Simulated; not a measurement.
# Atoms in ZnPt₃

ZnPt₃ (space group Pm3̄m, No. 221), with a = 3.895 Å. The picture shows the structure after relaxing cell and atoms with r²SCAN.

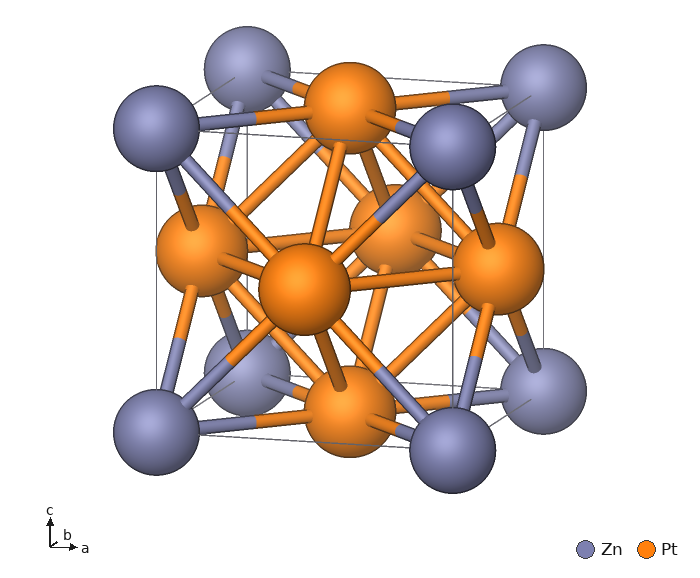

Thin lines mark the conventional cell.

Around each Zn lie twelve Pt, at the corners of a regular cuboctahedron, 2.75 Å away. Each Pt has eight Pt and four Zn neighbours, 2.75 Å away, at the corners of a regular cuboctahedron.

With 1 formula unit in a cell of 59.1 Å³ the density is 18.28 g/cm³. The structure is taken as given: this run doesn't tell whether it is the form that the compound takes at room conditions.

Cost of the run (cell relaxation, r2SCAN, ZnPt3, 4 atoms, k-mesh 10×10×10, cutoff 500 eV): 15 s of wall time on 4 threads of Arm Neoverse V1, shared host.
